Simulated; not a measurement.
# BCl+ (doublet): correlated methods under varied settings at distance B1–Cl2 = 1.921 Å

Aim: run BCl+ (doublet) at one geometry under a spread of methods and options, and see what each costs and gives.

The runs use an electronic-structure code, Gaussian basis; the settings change from run to run.

14 further runs of the same task are left out: 14 that didn't finish.

### Step 1. What is computed

The geometry derives from a PBE0/def2-TZVP stationary point (not a proven minimum). One bond is set to the value named and the two fragments are kept rigid.

2 atoms, charge 1, spin multiplicity 2.

Atoms are counted from 1 here; the program's logs count them from 0.

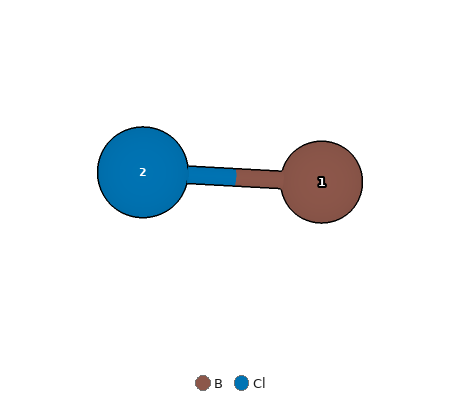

The geometry (boron brown, chlorine blue); atoms are numbered from 1 in the order of the file.

### Step 2. MP2 on ROHF/def2-SVP

Input file in.yaml:

```yaml
crystal:
  periodic: [false, false, false]
  atoms:
    - {symbol: B, position_ang: [0.000000, 0.000000, 0.000000]}
    - {symbol: Cl, position_ang: [0.000000, 0.000000, 1.921000]}
basis:
  gaussian: {orbitals: def2-SVP}
total_charge: 1
magnetization: {spin_polarized: false, initial_magnetization: 1}
correlation: {method: mp2, electrons: valence}
```

Launch:

```bash
dft run in.yaml --threads 1 --pin off --events-out ev --progress --plain --max-ram 2393MiB
```

The program printed:

```text
Functional definition: HF
  name "HF"
  cite "Fock, Z. Phys. 61, 126 (1930) doi:10.1007/BF01340294"
  parent pbe
  exchange = exact_x
  correlation = 0
304 factors; integrals over basis functions are off by at most 1.2e-3 eV
mean field evaluation 1: about -13155.3818 eV, gradient 2.6e1 eV
mean field evaluation 2: about -13155.4089 eV, gradient 2.6e1 eV
mean field evaluation 4: about -13158.9146 eV, gradient 2.8e0 eV
mean field evaluation 8: about -13159.1826 eV, gradient 3.3e-1 eV
mean field evaluation 16: about -13159.1834 eV, gradient 1.4e-6 eV
mean field evaluation 32: about -13157.4429 eV, gradient 2.4e0 eV
mean field -13159.18344086 eV, -483.5910718365 hartree, gradient 1.4e-6 eV, S^2 0.750000; 5 other end points of the search recorded, 0 dependent functions left out
mean field evaluation 64: about -13159.2487 eV, gradient 4.1e-2 eV
mean field evaluation 96: about -13156.0254 eV, gradient 1.9e0 eV
6 core orbitals not correlated: weight in the atoms' cores, before any rotation towards them, 1.000 or more for the frozen orbitals, at most 0.000 for the correlated occupied ones
reference -13159.18344086 eV, -483.5910718365 hartree; 5, 4 occupied and 21, 22 virtual orbitals, 304 factors
second order -4.69882048 eV of doubles, -0.02427817 eV of singles
Total energy: -13163.90653950 eV, -483.7646425104 hartree
```

It took 0.88 s on 1 thread of AMD EPYC 7R43, shared host.

### Step 3. BCCD(T) on ROHF/def2-mTZVP

Changes to in.yaml since step 2:

```diff
@@ -6,5 +6,5 @@
 basis:
-  gaussian: {orbitals: def2-SVP}
+  gaussian: {orbitals: def2-mTZVP}
 total_charge: 1
 magnetization: {spin_polarized: false, initial_magnetization: 1}
-correlation: {method: mp2, electrons: valence}
+correlation: {method: bccd_t, electrons: outside_noble_gas}
```

The command is unchanged.

The program printed:

```text
Functional definition: HF
  name "HF"
  cite "Fock, Z. Phys. 61, 126 (1930) doi:10.1007/BF01340294"
  parent pbe
  exchange = exact_x
  correlation = 0
358 factors; integrals over basis functions are off by at most 1.5e-3 eV
mean field evaluation 1: about -13160.1098 eV, gradient 2.7e1 eV
mean field evaluation 2: about -13160.1128 eV, gradient 2.7e1 eV
mean field evaluation 4: about -13163.6801 eV, gradient 2.8e0 eV
mean field evaluation 8: about -13163.9590 eV, gradient 9.9e-2 eV
mean field evaluation 16: about -13163.8932 eV, gradient 1.5e0 eV
mean field evaluation 32: about -13162.3884 eV, gradient 2.2e0 eV
mean field evaluation 64: about -13162.1507 eV, gradient 2.7e-1 eV
mean field evaluation 96: about -13159.4133 eV, gradient 4.4e-2 eV
mean field evaluation 128: about -13159.4123 eV, gradient 5.8e-1 eV
mean field evaluation 160: about -13153.8032 eV, gradient 1.5e-2 eV
mean field -13163.95911752 eV, -483.7665747170 hartree, gradient 1.6e-6 eV, S^2 0.750000; 5 other end points of the search recorded, 0 dependent functions left out
mean field evaluation 192: about -13163.7504 eV, gradient 1.7e0 eV
determinant -13163.95911752 eV, -483.7665747170 hartree, with singles and doubles -13169.39295050 eV, -483.9662643958 hartree
determinant -13162.15144535 eV, -483.7001439899 hartree, with singles and doubles -13167.81056613 eV, -483.9081128428 hartree
6 core orbitals not correlated: weight in the atoms' cores, before any rotation towards them, 1.000 or more for the frozen orbitals, at most 0.000 for the correlated occupied ones
reference -13163.95911752 eV, -483.7665747170 hartree; 5, 4 occupied and 30, 31 virtual orbitals, 358 factors
second order -4.84010911 eV of doubles, -0.02968658 eV of singles
cycle   1  -5.38690754 eV  change   -1.2e-1 eV  update   3.0e-2
cycle   2  -5.41066619 eV  change   -2.4e-2 eV  update   7.4e-3
cycle   3  -5.40447912 eV  change    6.2e-3 eV  update   4.1e-3
cycle   4  -5.40681063 eV  change   -2.3e-3 eV  update   2.2e-3
cycle   5  -5.40590600 eV  change    9.0e-4 eV  update   1.4e-3
cycle   6  -5.40647882 eV  change   -5.7e-4 eV  update   5.0e-4
cycle   7  -5.40667769 eV  change   -2.0e-4 eV  update   2.6e-4
cycle   8  -5.40688763 eV  change   -2.1e-4 eV  update   1.4e-4
cycle   9  -5.40695964 eV  change   -7.2e-5 eV  update   5.8e-5
cycle  10  -5.40696803 eV  change   -8.4e-6 eV  update   2.0e-5
cycle  11  -5.40697797 eV  change   -9.9e-6 eV  update   1.0e-5
perturbative correction -0.30217253 eV, -0.0111046356 hartree
Total energy: -13169.66826803 eV, -483.9763821282 hartree
```

Wall time 3.2 s (1 thread of AMD EPYC 7R43, shared host).

From the report: correlation -5.7092 eV; largest double amplitude 0.06.

### Step 4. CCSDT(Q)/B on ROHF/6-31G*

Input file in.yaml:

```yaml
crystal:
  periodic: [false, false, false]
  atoms:
    - {symbol: B, position_ang: [0.000000, 0.000000, 0.000000]}
    - {symbol: Cl, position_ang: [0.000000, 0.000000, 1.921000]}
basis:
  gaussian: {orbitals: "6-31G*"}
total_charge: 1
magnetization: {spin_polarized: false, initial_magnetization: 1}
hamiltonian: {pseudopotentials: {relativity: scalar}}
correlation: {method: ccsdt_q_b, electrons: outside_noble_gas}
```

The command is unchanged.

The program printed:

```text
Functional definition: HF
  name "HF"
  cite "Fock, Z. Phys. 61, 126 (1930) doi:10.1007/BF01340294"
  parent pbe
  exchange = exact_x
  correlation = 0
539 factors; integrals over basis functions are off by at most 1.6e-7 eV
mean field evaluation 1: about -13193.0844 eV, gradient 2.7e1 eV
mean field evaluation 2: about -13193.1110 eV, gradient 2.7e1 eV
mean field evaluation 4: about -13196.9946 eV, gradient 2.8e0 eV
mean field evaluation 8: about -13197.2792 eV, gradient 3.9e-1 eV
mean field evaluation 16: about -13197.2802 eV, gradient 8.2e-7 eV
mean field evaluation 32: about -13195.4555 eV, gradient 7.5e-4 eV
mean field evaluation 64: about -13197.2802 eV, gradient 2.3e-6 eV
mean field evaluation 96: about -13195.4555 eV, gradient 4.0e-2 eV
mean field evaluation 128: about -13194.4566 eV, gradient 2.2e1 eV
mean field evaluation 160: about -13192.7398 eV, gradient 4.4e-1 eV
mean field evaluation 192: about -13187.1959 eV, gradient 3.5e-2 eV
mean field -13197.28016172 eV, -484.9911005055 hartree, gradient 2.3e-6 eV, S^2 0.750000; 5 other end points of the search recorded, 0 dependent functions left out
mean field evaluation 224: about -13195.6410 eV, gradient 5.9e-1 eV
mean field evaluation 256: about -13197.0754 eV, gradient 2.0e0 eV
determinant -13197.28016172 eV, -484.9911005055 hartree, with singles and doubles -13202.53329603 eV, -485.1841496308 hartree
determinant -13195.45546841 eV, -484.9240442631 hartree, with singles and doubles -13200.91917431 eV, -485.1248317516 hartree
6 core orbitals not correlated: weight in the atoms' cores, before any rotation towards them, 1.000 or more for the frozen orbitals, at most 0.000 for the correlated occupied ones
reference -13197.28016172 eV, -484.9911005055 hartree; 5, 4 occupied and 23, 24 virtual orbitals, 539 factors
second order -4.59213897 eV of doubles, -0.03010980 eV of singles
cycle   1  -4.91018550 eV  change   -2.9e-1 eV  update   1.1e-1
cycle   2  -5.20205311 eV  change   -2.9e-1 eV  update   7.1e-2
cycle   3  -5.57670279 eV  change   -3.7e-1 eV  update   4.5e-2
cycle   4  -5.56012562 eV  change    1.7e-2 eV  update   1.7e-2
cycle   5  -5.54272931 eV  change    1.7e-2 eV  update   1.0e-2
cycle   6  -5.55880952 eV  change   -1.6e-2 eV  update   5.1e-3
cycle   7  -5.56135305 eV  change   -2.5e-3 eV  update   2.2e-3
cycle   8  -5.56060937 eV  change    7.4e-4 eV  update   1.3e-3
cycle   9  -5.56164460 eV  change   -1.0e-3 eV  update   8.9e-4
cycle  10  -5.56198151 eV  change   -3.4e-4 eV  update   4.9e-4
cycle  11  -5.56198904 eV  change   -7.5e-6 eV  update   2.8e-4
cycle  12  -5.56224935 eV  change   -2.6e-4 eV  update   1.7e-4
cycle  13  -5.56209422 eV  change    1.6e-4 eV  update   5.8e-5
cycle  14  -5.56208781 eV  change    6.4e-6 eV  update   3.3e-5
cycle  15  -5.56209097 eV  change   -3.2e-6 eV  update   1.6e-5
cycle  16  -5.56209563 eV  change   -4.7e-6 eV  update   1.1e-5
cycle  17  -5.56210556 eV  change   -9.9e-6 eV  update   5.4e-6
cycle  18  -5.56211020 eV  change   -4.6e-6 eV  update   3.4e-6
cycle  19  -5.56211054 eV  change   -3.5e-7 eV  update   2.1e-6
cycle  20  -5.56210869 eV  change    1.8e-6 eV  update   8.6e-7
cycle  21  -5.56210869 eV  change    2.0e-9 eV  update   5.4e-7
perturbative correction -0.00816341 eV, -0.0002999998 hartree
Total energy: -13202.85043383 eV, -485.1958042296 hartree
Relativity: scalar
```

It took 16 s on 1 thread of AMD EPYC 7R43, shared host.

From the report: correlation -5.5703 eV; T1 0.048; largest double amplitude 0.08.

### Step 5. MRCISD+Q(relaxed)(7,4)/6-31G

Input file in.yaml:

```yaml
crystal:
  periodic: [false, false, false]
  atoms:
    - {symbol: B, position_ang: [0.000000, 0.000000, 0.000000]}
    - {symbol: Cl, position_ang: [0.000000, 0.000000, 1.921000]}
basis:
  gaussian: {orbitals: 6-31G}
total_charge: 1
magnetization: {spin_polarized: false, initial_magnetization: 1}
correlation: {method: fic_mrcisd_q_relaxed, electrons: outside_noble_gas, active_space: {window: {electrons: 7, orbitals: 4}, states: [{multiplicity: 2, weights: [0.5, 1]}], root: 1}}
scf: {lower_state_search: off}
```

Same command.

The program printed:

```text
Functional definition: HF
  name "HF"
  cite "Fock, Z. Phys. 61, 126 (1930) doi:10.1007/BF01340294"
  parent pbe
  exchange = exact_x
  correlation = 0
these checks for a lower state are left out or cut short: stability, starts, cluster_reference, orbital_swaps, neighbouring_geometries, increment
443 factors; integrals over basis functions are off by at most 1.2e-7 eV
mean field evaluation 1: about -13158.0010 eV, gradient 2.6e1 eV
mean field evaluation 2: about -13158.0419 eV, gradient 2.6e1 eV
mean field evaluation 4: about -13161.9934 eV, gradient 2.5e0 eV
mean field evaluation 8: about -13162.2605 eV, gradient 1.4e-1 eV
mean field -13162.26107705 eV, -483.7041728804 hartree, gradient 2.1e-6 eV, S^2 0.750000; 0 other end points of the search recorded, 0 dependent functions left out
reference -13162.26107705 eV, -483.7041728804 hartree; 11, 10 occupied and 11, 12 virtual orbitals, 443 factors
state -13161.13312148 eV, -483.6627212779 hartree
state -13160.43953291 eV, -483.6372323681 hartree
contracted CI cycle   1: correlation 0.00000000 eV, 0.0000000000 hartree, residual 1.06e1 eV
contracted CI cycle   2: correlation -3.01290791 eV, -0.1107223235 hartree, residual 3.52e0 eV
contracted CI cycle   3: correlation -3.53033558 eV, -0.1297374395 hartree, residual 1.59e0 eV
contracted CI cycle   4: correlation -3.60449693 eV, -0.1324628189 hartree, residual 5.21e-1 eV
contracted CI cycle   5: correlation -3.61350253 eV, -0.1327937688 hartree, residual 2.02e-1 eV
contracted CI cycle   6: correlation -3.61491990 eV, -0.1328458560 hartree, residual 8.09e-2 eV
contracted CI cycle   7: correlation -3.61511582 eV, -0.1328530559 hartree, residual 2.74e-2 eV
contracted CI cycle   8: correlation -3.61513966 eV, -0.1328539320 hartree, residual 1.12e-2 eV
contracted CI cycle   9: correlation -3.61514322 eV, -0.1328540631 hartree, residual 3.82e-3 eV
contracted CI cycle  10: correlation -3.61514366 eV, -0.1328540791 hartree, residual 1.49e-3 eV
contracted CI cycle  11: correlation -3.61514372 eV, -0.1328540813 hartree, residual 4.88e-4 eV
contracted CI cycle  12: correlation -3.61514373 eV, -0.1328540815 hartree, residual 1.37e-4 eV
state -13161.13312148 eV, -483.6627212779 hartree; corrected -13165.50447829 eV, -483.8233656776 hartree
contracted CI cycle   1: correlation 0.00000000 eV, 0.0000000000 hartree, residual 9.76e0 eV
contracted CI cycle   2: correlation -2.06810201 eV, -0.0760013471 hartree, residual 3.26e0 eV
contracted CI cycle   3: correlation -2.45239904 eV, -0.0901240025 hartree, residual 1.53e0 eV
contracted CI cycle   4: correlation -2.53249301 eV, -0.0930674016 hartree, residual 5.91e-1 eV
contracted CI cycle   5: correlation -2.54216815 eV, -0.0934229563 hartree, residual 1.99e-1 eV
contracted CI cycle   6: correlation -2.54364337 eV, -0.0934771697 hartree, residual 8.36e-2 eV
contracted CI cycle   7: correlation -2.54386583 eV, -0.0934853450 hartree, residual 3.90e-2 eV
contracted CI cycle   8: correlation -2.54391799 eV, -0.0934872619 hartree, residual 1.92e-2 eV
contracted CI cycle   9: correlation -2.54392976 eV, -0.0934876945 hartree, residual 8.62e-3 eV
contracted CI cycle  10: correlation -2.54393204 eV, -0.0934877781 hartree, residual 3.25e-3 eV
contracted CI cycle  11: correlation -2.54393231 eV, -0.0934877879 hartree, residual 9.53e-4 eV
contracted CI cycle  12: correlation -2.54393233 eV, -0.0934877887 hartree, residual 2.84e-4 eV
state -13160.43953291 eV, -483.6372323681 hartree; corrected -13163.26507841 eV, -483.7410692501 hartree
WARN: 2 active orbitals are nearly empty or full. The corrections depend on them more than the energy does, and are more stable in an active space without them
Total energy: -13163.26507841 eV, -483.7410692501 hartree
Checks for a lower state left out: stability, starts, cluster_reference, orbital_swaps, neighbouring_geometries, increment
```

Wall time 1.7 s (1 thread of AMD EPYC 7R43, shared host).

From the report: 2 determinants; active occupations (of the averaged states) 2.00, 2.00, 1.67, 1.33. The report marks this result as in doubt.

[end of part 1 of 2]
